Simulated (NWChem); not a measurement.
# wB97X/def2-SVP run of SiH3Cl (SMILES [SiH3]Cl)

What is the vertical ionisation energy of SiH3Cl at wB97X/def2-SVP? 

Program for the calculation: NWChem 7.3.0.

**What was measured.**

NIST CCCBDB quotes, for the gas: dipole moment 1.31 D.

How close the calculation comes is told below.

**1. Starting point**

The species is SiH3Cl (5 atoms), meant as a singlet with charge 0. As SMILES, `[SiH3]Cl`. The shape is that of a PBE0-D4/def2-TZVP optimisation.

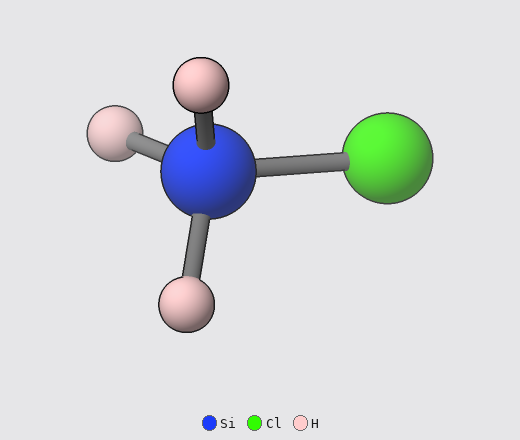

The structure, seen from a chosen angle (silicon blue, chlorine green, hydrogen pink).

**2. A single-point energy at wB97X/def2-SVP**

File a.nw:

```
START a
TITLE "ClH3Si energy"
memory total 2200 mb

GEOMETRY units angstroms noautosym nocenter noautoz
   Si      -0.112000       0.018600      -0.030900
   Cl       1.838300      -0.513500       0.329900
   H       -0.950900      -0.488300       1.079100
   H       -0.534700      -0.585700      -1.314900
   H       -0.190800       1.495400      -0.104700
END

BASIS "ao basis" spherical bse
   * library def2-SVP
END

DFT
   xc wb97x
   grid fine
   convergence energy 1e-08
   iterations 100
   mulliken
   noprint "final vectors analysis"
END

TASK dft
```

Launch:

```
$ nwchem a.nw > a.out
```

Log:

```text
[...]
          Wavefunction type:  closed shell.
          No. of atoms     :     5
          No. of electrons :    34
[...]
          Charge           :     0
          Spin multiplicity:     1
[...]
          AO basis - number of functions:    51
[...]
              XC Information
              --------------
                       wb97x  Method XC Functional
                     Hartree-Fock (Exact) Exchange  1.000
                         wb97x Exchange Functional  1.000
                      wb97x Correlation Functional  1.000
[...]
 d= 0,ls=0.0,diis     1   -751.2591390736 -8.38D+02  9.21D-03  2.10D-01     1.0
[...]
 d= 0,ls=0.0,diis     7   -751.2857137331 -9.32D-09  1.71D-06  1.75D-09     6.1
         Total DFT energy =     -751.285713733071
      One electron energy =    -1209.909596007516
           Coulomb energy =      422.579200459133
    Exchange-Corr. energy =      -50.292542654938
 Nuclear repulsion energy =       86.337224470250
[...]
      Total Density - Mulliken Population Analysis
     ---------------------------------------------
    Atom       Charge   Shell Charges
 -----------   ------   -------------------------------------------------------
    1 Si  14    13.49   2.00  1.98  1.03  0.16  5.93  1.30  0.87  0.23
    2 Cl  17    17.27   2.00  1.98  1.23  0.72  5.93  2.18  3.21  0.02
    3 H    1     1.08   0.74  0.33  0.01
    4 H    1     1.08   0.74  0.33  0.01
    5 H    1     1.08   0.74  0.33  0.01
[...]
```

It took 6.9 s on 1 thread of Intel Xeon 6975P-C (Granite Rapids), shared host; peak memory 0.11 GiB.

**3. The doublet cation at the same level**

File clh3si.nw:

```
start clh3si
title "ClH3Si"
memory stack 880 mb heap 220 mb global 1100 mb
charge 1
geometry units angstrom noautosym nocenter noautoz
 Si   -0.112000    0.018600   -0.030900
 Cl    1.838300   -0.513500    0.329900
 H    -0.950900   -0.488300    1.079100
 H    -0.534700   -0.585700   -1.314900
 H    -0.190800    1.495400   -0.104700
end
basis spherical bse
 * library def2-SVP
end
dft
 xc wb97x
 mult 2
 grid fine
 convergence energy 1e-08
 iterations 100
 mulliken
 noprint "final vectors analysis"
end
task dft
```

Launch:

```
$ nwchem clh3si.nw > clh3si.out
```

Log:

```text
[...]
          Wavefunction type:  spin polarized.
          No. of atoms     :     5
          No. of electrons :    33
[...]
          Charge           :     1
          Spin multiplicity:     2
[...]
          AO basis - number of functions:    51
[...]
              XC Information
              --------------
                       wb97x  Method XC Functional
                     Hartree-Fock (Exact) Exchange  1.000
                         wb97x Exchange Functional  1.000
                      wb97x Correlation Functional  1.000
[...]
 d= 0,ls=0.0,diis     1   -750.6758570122 -8.37D+02  1.44D-02  3.87D-01     1.1
[...]
 d= 0,ls=0.0,diis    14   -750.8555083585 -2.39D-09  2.52D-07  4.54D-11    14.0
[...]
         Total DFT energy =     -750.855508358464
      One electron energy =    -1199.998709582340
           Coulomb energy =      412.727483629214
    Exchange-Corr. energy =      -49.921506875588
 Nuclear repulsion energy =       86.337224470250
[...]
      Total Density - Mulliken Population Analysis
     ---------------------------------------------
    Atom       Charge   Shell Charges
 -----------   ------   -------------------------------------------------------
    1 Si  14    13.54   2.00  1.98  1.10  0.15  5.93  1.33  0.86  0.20
    2 Cl  17    16.73   2.00  1.99  1.32  0.64  5.93  2.13  2.70  0.02
    3 H    1     0.87   0.67  0.18  0.01
    4 H    1     0.93   0.71  0.21  0.01
    5 H    1     0.93   0.70  0.21  0.01
[...]
      <S2> =      0.7584 (Exact =     0.7500)
[...]
```

Run time: 15 s. Hardware: 1 thread of Intel Xeon 6975P-C (Granite Rapids), shared host; peak memory 0.1 GiB.

**4. Results**

At wB97X/def2-SVP:

| quantity | value |
| --- | --- |
| singlet SiH3Cl: total energy | -751.28571 Eh |
| singlet SiH3Cl: dipole moment | 1.43 D |
| doublet cation: total energy | -750.85551 Eh |
| doublet cation: ⟨S²⟩ | 0.758 |
| vertical ionisation energy (to the doublet cation) | 11.706 eV |

What this shows: The vertical ionisation energy comes to 11.71 eV (1130 kJ/mol). At wB97X/def2-SVP: The measured dipole moment is 1.31 D (NIST CCCBDB); the computed value is 0.12 D (10 %) too high. Mulliken charges (doublet cation) run from +0.07 on H4 to +0.46 on Si1.
